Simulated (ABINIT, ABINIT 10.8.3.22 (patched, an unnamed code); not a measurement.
# LiH (Fm-3m): G0W0 on several meshes in ABINIT

How does the mesh move the gap of LiH (Fm-3m)?

Main program and level: ABINIT 10.8.3.22 (patched build); PBE and many-body steps on it, plane waves.

The database entry behind the starting cell differs from later determinations by our own check (the deuteride, about 0.2 % short), so it need not match the best structure at ambient conditions.

### 1. The structure

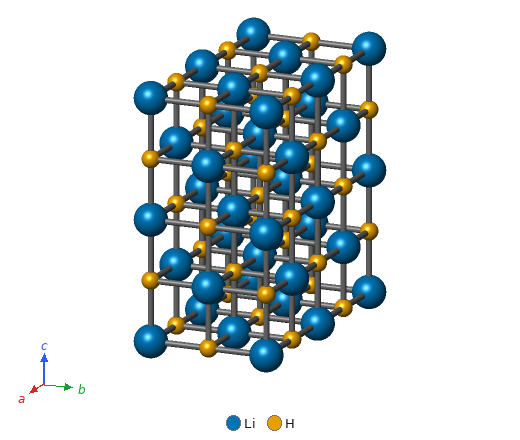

The cell as given, slightly off an axis (lithium blue, hydrogen orange). 2×1×2 cells are drawn. This picture shows the conventional cell, with its axes. Some periodic images of atoms are drawn too.

The cell and positions come from the Crystallography Open Database and are kept as given unless a step says otherwise.

### 2. Empty states on the mesh, 6×6×6 mesh, 120 bands

This step: ABINIT 10.8.3.22 (patched build); DFT, PBE, plane waves, norm-conserving pseudopotentials.

The sums over transitions need many empty states on a uniform mesh; this step solves for them.

Contents of run.abi:

```
acell 3*1.0 Angstrom
rprim 
  -0.000000000000 2.036750000000 2.036750000000
  2.036750000000 -0.000000000000 2.036750000000
  2.036750000000 2.036750000000 -0.000000000000
ntypat 2
znucl 3 1
natom 2
typat 1 2
xred 
  0.000000000000 0.000000000000 0.000000000000
  0.500000000000 0.500000000000 0.500000000000
pp_dirpath "pseudos"
pseudos "Li.upf, H.upf"
ecut 33
ngkpt 6 6 6
nshiftk 1
shiftk 0 0 0
kptopt 1
chksymbreak 0
iscf -2
irdden 1
istwfk *1
nband 120
nbdbuf 10
tolwfr 1e-09
nstep 60
prtvol 0
indata_prefix "in"
outdata_prefix "out"
tmpdata_prefix "tmp"
```

Command:

```console
$ abinit run.abi > log
```

Numbers of over 12 decimals in the logs are rounded to 6 here.

The program printed:

```text
.Version 10.8.3.22 of ABINIT. v10.8.2 released Aug 2026.

 Symmetries : space group Fm -3 m (#225); Bravais cF (face-center cubic)
[... echo of the input left out ...]
== DATASET  1 ==================================================================
-   mpi_nproc: 1, omp_nthreads: -1 (-1 if OMP is not activated)

--- !DatasetInfo
iteration_state: {dtset: 1, }
dimensions: {natom: 2, nkpt: 16, mband: 120, nsppol: 1, nspinor: 1, nspden: 1, mpw: 1056, }
cutoff_energies: {ecut:  33.0, pawecutdg:  -1.0, }
[...]
6.41402    6.41402    6.41402    6.42799    6.42799    6.44372    6.44372    6.44372
   6.45425    7.31056    7.52815    7.52833    7.53046    7.62600    7.62881    7.65710
 prteigrs : prtvol=0 or 1, do not print more k-points.

== END DATASET(S) ==============================================================
================================================================================

 -outvars: echo values of variables after computation  --------
            nband         120
             nkpt          16
          spgroup         225
 [... the other variables as echoed above ...]

 Calculation completed.
```

Run time: 36 s. Hardware: 1 MPI rank of Intel Xeon Platinum 8375C at 2.90GHz (Ice Lake), shared host; peak memory 0.08 GiB.

Numbers from this step:

| Item | Value |
| --- | --- |
| gap | 3.022 eV |
| k of the valence top | 0.5, 0.5, 0 |
| k of the conduction bottom | 0.5, 0.5, 0 |
| least direct gap | 3.022 eV |
| k points computed | 16 |
| lowest point of the top converged band, above the valence top | 175.6906 eV |

On this mesh the gap is 3.022 eV.

The density comes from a self-consistent run that is not shown.

### 3. Screening, 6×6×6 mesh, 46 bands, screening to 141.5 eV

The RPA dielectric matrix is built and inverted for each q.

This step: RPA screening on PBE, plane waves, norm-conserving pseudopotentials.

Changes to run.abi since step 2:

```diff
@@ -20,10 +20,11 @@
 chksymbreak 0
-iscf -2
-irdden 1
 istwfk *1
-nband 120
-nbdbuf 10
-tolwfr 1e-09
-nstep 60
-prtvol 0
+occopt 1
+irdwfk 1
+optdriver 3
+nband 46
+ecuteps 5.2
+inclvkb 2
+awtr 1
+symchi 1
 indata_prefix "in"
```

Command:

```console
$ abinit run.abi > log
```

The program printed:

```text
.Version 10.8.3.22 of ABINIT. v10.8.2 released Aug 2026.

 Symmetries : space group Fm -3 m (#225); Bravais cF (face-center cubic)
[... echo of the input left out ...]
== DATASET  1 ==================================================================
-   mpi_nproc: 1, omp_nthreads: -1 (-1 if OMP is not activated)

--- !DatasetInfo
iteration_state: {dtset: 1, }
dimensions: {natom: 2, nkpt: 16, mband: 46, nsppol: 1, nspinor: 1, nspden: 1, mpw: 1056, }
cutoff_energies: {ecut:  33.0, pawecutdg:  -1.0, }
electrons: {nelect:   4.00000000E+00, charge:   0.00000000E+00, occopt:   1.00000000E+00, tsmear:   1.00000000E-02, }

 SCREENING: Calculation of the susceptibility and dielectric matrices

 Based on a program developped by R.W. Godby, V. Olevano, G. Onida, and L. Reining.
 Incorporated in ABINIT by V. Olevano, G.-M. Rignanese, and M. Torrent.
.Using double precision arithmetic ; gwpc =  8

[... cell and pseudopotentials left out ...]
--------------------------------------------------------------------------------

 ==== K-mesh for the wavefunctions ====
 Number of points in the irreducible wedge :    16
[... list of points left out ...]
 Together with 48 symmetry operations and time-reversal symmetry
 yields   216 points in the full Brillouin Zone.

 ==== Q-mesh for the screening function ====
 Number of points in the irreducible wedge :    16
[... list of points left out ...]
 Together with 48 symmetry operations and time-reversal symmetry
 yields   216 points in the full Brillouin Zone.

 setmesh: FFT mesh size selected  =    20x   20x   20
          total number of points  =         8000

 vcoul_init : cutoff-mode = AUXILIARY_FUNCTION
 q-points for optical limit:   1
     1)      0.000010    0.000020    0.000030

- screening: taking advantage of time-reversal symmetry
- Maximum band index for partially occupied states nbvw = 2
- Remaining bands to be divided among processors   nbcw = 44
- Number of bands treated by each node ~44

 Number of electrons calculated from density =    4.0000; Expected =    4.0000
 average of density, n =  0.035077
 r_s =    1.8951
 omega_plasma =   18.0662 [eV]

 calculating chi0 at frequencies [eV] :
  1    0.000000E+00    0.000000E+00
  2    0.000000E+00    1.806615E+01

--------------------------------------------------------------------------------
  q-point number  1        q = ( 0.000000, 0.000000, 0.000000) [r.l.u.]
--------------------------------------------------------------------------------
[... chi0 elements left out ...]
 For q-point:  0.000010 0.000020 0.000030
  dielectric constant =   4.1837
  dielectric constant without local fields =   4.5871

  Average fulfillment of the sum rule on Im[epsilon] for q-point    1 :     80.79  [%]
[... wings left out ...]
  q-point number  2        q = ( 0.166667, 0.000000, 0.000000) [r.l.u.]
--------------------------------------------------------------------------------
[... chi0 elements left out ...]
  Average fulfillment of the sum rule on Im[epsilon] for q-point    2 :     92.13  [%]

 [... 14 further q-points ...]
```

Elapsed: 10 s, on 1 MPI rank; peak memory 0.16 GiB.

Numbers from this step:

```yaml
eps_infinity_with_local_fields_on_this_mesh_along_the_program_s_q_direction: 4.184
the_same_without_local_fields: 4.587
plasma_frequency: 18.07 eV
plane_waves_in_the_screening_matrix: 59
```

Local fields lower ε∞ by 9 %.

### 4. 6×6×6

The self-energy is evaluated for the states that the input lists, and the levels follow from it, in one-shot runs by the linearised quasiparticle equation.

This step: G0W0 on PBE, plane waves, norm-conserving pseudopotentials.

Changes to run.abi since step 3:

```diff
@@ -23,8 +23,17 @@
 irdwfk 1
-optdriver 3
+optdriver 4
 nband 46
+gwcalctyp 0
+ecutsigx 33
+symsigma 1
+nkptgw 2
+kptgw 
+  0.5000000000 0.5000000000 0.0000000000
+  0.0000000000 0.0000000000 0.0000000000
+bdgw 
+  1 5
+  1 6
 ecuteps 5.2
-inclvkb 2
-awtr 1
-symchi 1
+irdscr 1
+ppmodel 1
 indata_prefix "in"
```

Command:

```console
$ abinit run.abi > log
```

The program printed:

```text
.Version 10.8.3.22 of ABINIT. v10.8.2 released Aug 2026.

 Symmetries : space group Fm -3 m (#225); Bravais cF (face-center cubic)
[... echo of the input left out ...]
== DATASET  1 ==================================================================
-   mpi_nproc: 1, omp_nthreads: -1 (-1 if OMP is not activated)

--- !DatasetInfo
iteration_state: {dtset: 1, }
dimensions: {natom: 2, nkpt: 16, mband: 46, nsppol: 1, nspinor: 1, nspden: 1, mpw: 1056, }
cutoff_energies: {ecut:  33.0, pawecutdg:  -1.0, }
electrons: {nelect:   4.00000000E+00, charge:   0.00000000E+00, occopt:   1.00000000E+00, tsmear:   1.00000000E-02, }

 SIGMA: Calculation of the GW corrections

 Based on a program developped by R.W. Godby, V. Olevano, G. Onida, and L. Reining.
 Incorporated in ABINIT by V. Olevano, G.-M. Rignanese, and M. Torrent.
.Using double precision arithmetic ; gwpc =  8

[... cell and pseudopotentials left out ...]
--------------------------------------------------------------------------------

 ==== K-mesh for the wavefunctions ====
 Number of points in the irreducible wedge :    16
[... list of points left out ...]
 Together with 48 symmetry operations and time-reversal symmetry
 yields   216 points in the full Brillouin Zone.

 ==== Q-mesh for screening function ====
 Number of points in the irreducible wedge :    16
[... list of points left out ...]
 Together with 48 symmetry operations and time-reversal symmetry
 yields   216 points in the full Brillouin Zone.

 vcoul_init : cutoff-mode = AUXILIARY_FUNCTION
 q-points for optical limit:   1
     1)      0.000010    0.000020    0.000030
 setmesh: FFT mesh size selected  =    30x   30x   30
          total number of points  =        27000

 Number of electrons calculated from density =    4.0000; Expected =    4.0000
 average of density, n =  0.035077
 r_s =    1.8951
 omega_plasma =   18.0662 [eV]

 === KS Band Gaps ===
  >>>> For spin  1
   Minimum direct gap =   3.0221 [eV], located at k-point      :   0.5000  0.5000  0.0000
   Fundamental gap    =   3.0221 [eV], Top of valence bands at :   0.5000  0.5000  0.0000
                                       Bottom of conduction at :   0.5000  0.5000  0.0000
 SIGMA fundamental parameters:
 PLASMON POLE MODEL  1
 number of plane-waves for SigmaX                 1037
 number of plane-waves for SigmaC and W             59
 number of plane-waves for wavefunctions          1037
 number of bands                                    46
 number of independent spin polarizations            1
 number of spinorial components                      1
 number of k-points in IBZ                          16
 number of q-points in IBZ                          16
 number of symmetry operations                      48
 number of k-points in BZ                          216
 number of q-points in BZ                          216
 number of frequencies for dSigma/dE                 9
 frequency step for dSigma/dE [eV]                0.25
 number of omega for Sigma on real axis              0
 max omega for Sigma on real axis  [eV]           0.00
 zcut for avoiding poles [eV]                     0.10

 EPSILON^-1 parameters (SCR file):
 dimension of the eps^-1 matrix on file             59
 dimension of the eps^-1 matrix used                59
 number of plane-waves for wavefunctions          1037
 number of bands                                    46
 number of q-points in IBZ                          16
 number of frequencies                               2
 number of real frequencies                          1
 number of imag frequencies                          1

 matrix elements of self-energy operator (all in [eV])

 Perturbative Calculation

--- !SelfEnergy_ee
iteration_state: {dtset: 1, }
kpoint     : [   0.500,    0.500,    0.000, ]
spin       : 1
KS_gap     :    3.022
QP_gap     :    4.848
Delta_QP_KS:    1.826
data: !SigmaeeData |
     Band     E0 <VxcDFT>   SigX SigC(E0)      Z dSigC/dE  Sig(E)    E-E0       E
        1 -44.599 -25.708 -39.768   5.171   0.786  -0.272 -32.698  -6.990 -51.588
        2  -0.348 -11.307 -14.604   1.635   0.771  -0.296 -12.589  -1.282  -1.630
        3   2.674  -7.646  -3.654  -3.320   0.810  -0.235  -7.102   0.545   3.219
        4  10.239  -8.235  -2.665  -4.483   0.778  -0.285  -7.389   0.846  11.085
        5  10.239  -8.235  -2.665  -4.483   0.778  -0.285  -7.389   0.846  11.085

--- !SelfEnergy_ee
iteration_state: {dtset: 1, }
kpoint     : [   0.000,    0.000,    0.000, ]
spin       : 1
KS_gap     :   20.729
QP_gap     :   22.942
Delta_QP_KS:    2.213
data: !SigmaeeData |
     Band     E0 <VxcDFT>   SigX SigC(E0)      Z dSigC/dE  Sig(E)    E-E0       E
        1 -44.649 -25.626 -39.706   5.175   0.778  -0.285 -32.558  -6.933 -51.582
        2  -5.602  -9.916 -15.613   3.467   0.713  -0.403 -11.505  -1.589  -7.191
        3  15.128 -11.719  -4.658  -6.119   0.663  -0.509 -11.095   0.624  15.752
        4  17.057  -8.963  -2.437  -5.381   0.699  -0.431  -8.163   0.800  17.857
        5  17.057  -8.963  -2.437  -5.381   0.699  -0.431  -8.163   0.800  17.857
        6  17.057  -8.963  -2.437  -5.381   0.699  -0.431  -8.163   0.800  17.857

== END DATASET(S) ==============================================================
================================================================================

 -outvars: echo values of variables after computation  --------
           etotal      0.0000000000E+00
            nband          46
             nkpt          16
          spgroup         225
 [... the other variables as echoed above ...]

 Calculation completed.
```

It took 3.7 s on 1 MPI rank; peak memory 0.17 GiB.

This step gave:

* G0W0 gap on the points computed: 4.849 eV
* starting gap on the mesh: 3.022 eV
* k of the valence top: 0.5, 0.5, 0
* k of the conduction bottom: 0.5, 0.5, 0
* Z at the valence top: 0.771
* Z at the conduction bottom: 0.81
* least direct G0W0 gap on the computed points: 4.849 eV

The gap on the mesh goes from 3.02 eV to 4.85 eV, a correction of +1.83 eV.

### 5. Empty states on the mesh, 4×4×4 mesh, 50 bands

This step: DFT, PBE, plane waves, norm-conserving pseudopotentials.

Changes to run.abi since step 4:

```diff
@@ -15,3 +15,3 @@
 ecut 33
-ngkpt 6 6 6
+ngkpt 4 4 4
 nshiftk 1
@@ -20,20 +20,10 @@
 chksymbreak 0
+iscf -2
+irdden 1
 istwfk *1
-occopt 1
-irdwfk 1
-optdriver 4
-nband 46
-gwcalctyp 0
-ecutsigx 33
-symsigma 1
-nkptgw 2
-kptgw 
-  0.5000000000 0.5000000000 0.0000000000
-  0.0000000000 0.0000000000 0.0000000000
-bdgw 
-  1 5
-  1 6
-ecuteps 5.2
-irdscr 1
-ppmodel 1
+nband 50
+nbdbuf 4
+tolwfr 1e-09
+nstep 60
+prtvol 0
 indata_prefix "in"
```

Command:

```console
$ abinit run.abi > log
```

The program printed:

```text
.Version 10.8.3.22 of ABINIT. v10.8.2 released Aug 2026.

 Symmetries : space group Fm -3 m (#225); Bravais cF (face-center cubic)
[... echo of the input left out ...]
== DATASET  1 ==================================================================
-   mpi_nproc: 1, omp_nthreads: -1 (-1 if OMP is not activated)

--- !DatasetInfo
iteration_state: {dtset: 1, }
dimensions: {natom: 2, nkpt: 8, mband: 50, nsppol: 1, nspinor: 1, nspden: 1, mpw: 1056, }
cutoff_energies: {ecut:  33.0, pawecutdg:  -1.0, }
[...]
3.23844    3.34822    3.34822    3.34822    3.40550    3.40550    3.40550    3.42833
   3.42833    3.42833    3.44462    3.44462    3.44462    3.46365    3.49435    3.49435
   3.49896    3.50257
 prteigrs : prtvol=0 or 1, do not print more k-points.

== END DATASET(S) ==============================================================
================================================================================

 -outvars: echo values of variables after computation  --------
            nband          50
             nkpt           8
          spgroup         225
 [... the other variables as echoed above ...]

 Calculation completed.
```

Run time: 6.2 s. Hardware: 1 MPI rank; peak memory 0.06 GiB.

This step gave:

```
gap                                                           : 3.022 eV
k of the valence top                                          : 0.5, 0.5, 0
k of the conduction bottom                                    : 0.5, 0.5, 0
least direct gap                                              : 3.022 eV
k points computed                                             : 8
lowest point of the top converged band, above the valence top : 94.5988 eV
```

On this mesh the gap is 3.022 eV.

### 6. Screening, 4×4×4 mesh, 46 bands, screening to 141.5 eV

This step: RPA screening on PBE, plane waves, norm-conserving pseudopotentials.

Changes to run.abi since step 5:

```diff
@@ -20,10 +20,11 @@
 chksymbreak 0
-iscf -2
-irdden 1
 istwfk *1
-nband 50
-nbdbuf 4
-tolwfr 1e-09
-nstep 60
-prtvol 0
+occopt 1
+irdwfk 1
+optdriver 3
+nband 46
+ecuteps 5.2
+inclvkb 2
+awtr 1
+symchi 1
 indata_prefix "in"
```

Command:

```console
$ abinit run.abi > log
```

The program printed:

```text
.Version 10.8.3.22 of ABINIT. v10.8.2 released Aug 2026.

 Symmetries : space group Fm -3 m (#225); Bravais cF (face-center cubic)
[... echo of the input left out ...]
== DATASET  1 ==================================================================
-   mpi_nproc: 1, omp_nthreads: -1 (-1 if OMP is not activated)

--- !DatasetInfo
iteration_state: {dtset: 1, }
dimensions: {natom: 2, nkpt: 8, mband: 46, nsppol: 1, nspinor: 1, nspden: 1, mpw: 1056, }
cutoff_energies: {ecut:  33.0, pawecutdg:  -1.0, }
electrons: {nelect:   4.00000000E+00, charge:   0.00000000E+00, occopt:   1.00000000E+00, tsmear:   1.00000000E-02, }

 SCREENING: Calculation of the susceptibility and dielectric matrices

 Based on a program developped by R.W. Godby, V. Olevano, G. Onida, and L. Reining.
 Incorporated in ABINIT by V. Olevano, G.-M. Rignanese, and M. Torrent.
.Using double precision arithmetic ; gwpc =  8

[... cell and pseudopotentials left out ...]
--------------------------------------------------------------------------------

 ==== K-mesh for the wavefunctions ====
 Number of points in the irreducible wedge :     8
[... list of points left out ...]
 Together with 48 symmetry operations and time-reversal symmetry
 yields    64 points in the full Brillouin Zone.

 ==== Q-mesh for the screening function ====
 Number of points in the irreducible wedge :     8
[... list of points left out ...]
 Together with 48 symmetry operations and time-reversal symmetry
 yields    64 points in the full Brillouin Zone.

 setmesh: FFT mesh size selected  =    20x   20x   20
          total number of points  =         8000

 vcoul_init : cutoff-mode = AUXILIARY_FUNCTION
 q-points for optical limit:   1
     1)      0.000010    0.000020    0.000030

- screening: taking advantage of time-reversal symmetry
- Maximum band index for partially occupied states nbvw = 2
- Remaining bands to be divided among processors   nbcw = 44
- Number of bands treated by each node ~44

 Number of electrons calculated from density =    4.0000; Expected =    4.0000
 average of density, n =  0.035077
 r_s =    1.8951
 omega_plasma =   18.0662 [eV]

 calculating chi0 at frequencies [eV] :
  1    0.000000E+00    0.000000E+00
  2    0.000000E+00    1.806615E+01

--------------------------------------------------------------------------------
  q-point number  1        q = ( 0.000000, 0.000000, 0.000000) [r.l.u.]
--------------------------------------------------------------------------------
[... chi0 elements left out ...]
 For q-point:  0.000010 0.000020 0.000030
  dielectric constant =   5.0953
  dielectric constant without local fields =   5.5692

  Average fulfillment of the sum rule on Im[epsilon] for q-point    1 :     80.54  [%]
[... wings left out ...]
  q-point number  2        q = ( 0.250000, 0.000000, 0.000000) [r.l.u.]
--------------------------------------------------------------------------------
[... chi0 elements left out ...]
  Average fulfillment of the sum rule on Im[epsilon] for q-point    2 :     90.56  [%]

 [... 6 further q-points ...]
```

The job ended after 2.4 s (1 MPI rank; peak memory 0.1 GiB).

This step gave:

- ε∞ with local fields, on this mesh, along the program's q direction: 5.095
- the same without local fields: 5.569
- plasma frequency: 18.07 eV
- plane waves in the screening matrix: 59

(Continued in part 2 of 2.)

[Paths, hosts, dates, memory and timing lines, banners, echoed tables and standing remarks are left out of the program output.]

[Logs are printed without paths, hosts, clocks, repeated set-up lines and the standing remarks that a program may print on its own settings, such as how far it seeks lower states.]

[Runs of the session that timed out or met a known fault of the program may be left out.]

[Hosts, paths, dates, database ids (printed as entryN), source tags and the programs' standing remarks are cut or masked in the printed files.]

[G0W0 gaps are taken among the corrected bands and points alone; a level outside them can change the order at an edge.]

[Where the unnamed code stands beside ABINIT at settings called matched, ABINIT's density can come from a denser mesh and the files from another edition; pairs whose starting gaps differed by over 0.03 eV were left out, so agreement reads better than it is.]
